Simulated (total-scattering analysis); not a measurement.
# Amorphous Cu₈₃Pt₁₇: partial g(r) and coordination numbers

The sample is amorphous Cu₈₃Pt₁₇ at 300 K, 600 atoms in a periodic box. The method: classical molecular dynamics, EAM universal-3 functions (Foiles, Baskes and Daw, Phys. Rev. B 33, 7983 (1986)). The density is 11.27 g/cm³. All curves are averages over 8.4 ps. How it was made: 600 atoms placed at random at 10.3 g/cm³, melted at 2760 K for 8 ps, cooled at 100 K/ps. So fast a quench leaves no time for crystals.

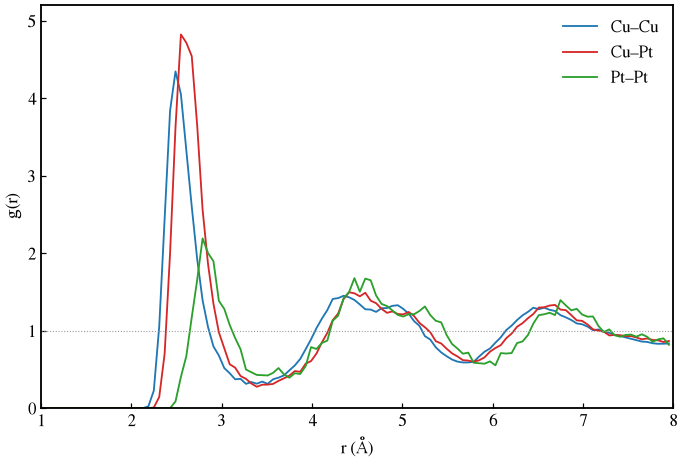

The Cu–Cu curve has its first peak at 2.49 Å and its first minimum at 3.40 Å. Counting up to there gives 10.30 Cu atoms around each Cu. g(r) doesn't fall to zero there (it stays at 0.33), so the count depends somewhat on where the shell is taken to end. Far out g(r) tends to 1, the average density: there is no long-range order. Where g is still large at the end of a shell, the count depends much on where that end is set.

| pair a–b | first peak (Å) | end of the first shell (Å) | g there | b around a | a around b |
| --- | --- | --- | --- | --- | --- |
| Cu–Cu | 2.49 | 3.40 | 0.33 | 10.30 | 10.30 |
| Cu–Pt | 2.58 | 3.46 | 0.29 | 2.60 | 12.39 |
| Pt–Pt | 2.81 | 3.44 | 0.43 | 1.48 | 1.48 |

Values given without a source come from calculations.

Cost of the run (LAMMPS, dynamics of 36882 steps in all, Cu62Pt13, 600 atoms): 21 s of wall time on 1 thread of Intel Xeon 6975P-C (Granite Rapids), shared host.
